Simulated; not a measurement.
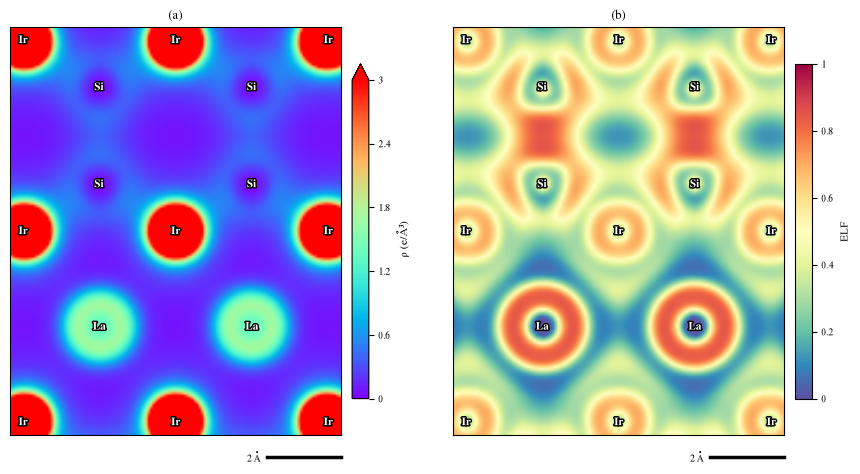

LaSi₂Ir₂. (a) valence charge density (pseudo); (b) electron localisation function on the (010) plane of the conventional cell.

Space group I4/mmm.

Theory: Kohn-Sham DFT of a periodic cell, PBEsol, built-in PAW.

Question: Describe what can be read from this map.

Answer: The section cuts through Ir, La and Si sites.
Si–Ir (2.41 Å): the density is about 0.62 e/Å³ at the midpoint; the ELF peaks at about 0.65 in the valence shell of Si, 0.9 Å from its nucleus, and is about 0.45 at the midpoint.
La–Ir (3.28 Å): ρ is about 0.18 e/Å³ halfway; the ELF is about 0.20 at the midpoint; no localised pair shows between them.
Between the atoms the lowest density in this plane is 0.08 e/Å³.
The features right at Ir and La lie inside the PAW spheres, where the map follows smoothed inner orbitals and isn't to be read closely.

Question: Does the calculation make it a metal, or give it a gap?

Answer: It is gapless in this calculation (a metal or semimetal).

A run of the PBEsol cell relaxation behind this (5 atoms in its input) needed 44 s on one thread of Intel Xeon at 2.3 GHz, with a peak memory of 0.56 GiB. The host was shared with other jobs. The program was a development build.
